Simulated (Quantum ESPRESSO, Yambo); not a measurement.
AlN (F-43m), treated twice.

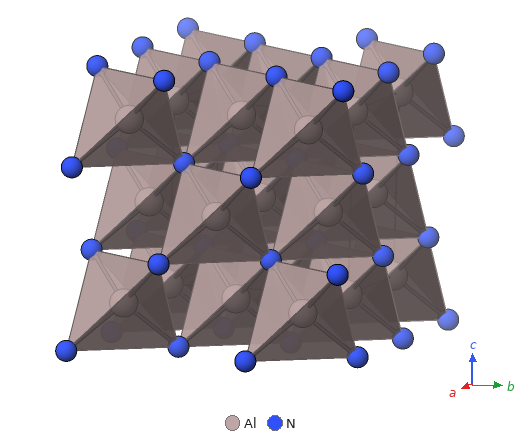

The structure (aluminium light grey, nitrogen blue). 2×1×1 conventional cells are drawn. Some periodic images of atoms are drawn too.

Symmetry: F-43m, No. 216, cubic system. The conventional cell has a = 4.368 Å, b = 4.368 Å, c = 4.368 Å, α = 90.00°, β = 90.00°, γ = 90.00°. Nearest to Al lie 4 N at 1.89 Å. Nearest to N lie 4 Al at 1.89 Å. Farther neighbours and most contacts between anions are not listed.

```xyz
2
Lattice="0.0000 2.1840 2.1840 2.1840 0.0000 2.1840 2.1840 2.1840 0.0000" Properties=species:S:1:pos:R:3 pbc="T T T"
Al    0.0000    0.0000    0.0000
N     3.2760    3.2760    3.2760
```

The cell and positions are those that the Materials Project relaxed with its own functionals (PBE, PBE+U or r2SCAN), kept fixed. This is not the form that AlN usually takes at ambient conditions.

The first (Yambo, G0W0 on PBE, norm-conserving files, 8×8×8 mesh, 104 bands, screening to 231.3 eV, Godby-Needs plasmon pole) moved the gap on the mesh from 3.32 eV to 4.54 eV.

What gap does the second give (Yambo, one-shot Hartree-Fock on PBE, norm-conserving files, 8×8×8 mesh, 104 bands, static)?

11.42 eV, that is +6.88 eV from the first. Without screening, exchange opens the gap far too much.

Wall times in the study that this comes from, which may hold more runs than are used here (AlN, 2 atoms, k-mesh 8×8×8, cutoff 72 Ry), all on 8 MPI ranks of Arm Neoverse V1, shared host:

| program | run | level | bands | wall time |
| --- | --- | --- | --- | --- |
| Quantum ESPRESSO's pw.x | SCF | PBE | – | 1.7 s |
| Quantum ESPRESSO's pw.x | states at fixed density | PBE | 249 | 25 s |

Each time is that of one step. Some steps read the files of earlier runs, which need not all be listed here.

[Paths, hosts, dates, memory and timing lines, banners, echoed tables and standing remarks are left out of the program output.]

[Logs are printed without paths, hosts, clocks, repeated set-up lines and the standing remarks that a program may print on its own settings, such as how far it seeks lower states.]

[Runs of the session that timed out or met a known fault of the program may be left out.]

[Hosts, paths, dates, database ids (printed as entryN), source tags and the programs' standing remarks are cut or masked in the printed files.]

[This study's Quantum ESPRESSO runs used version 7.5.]
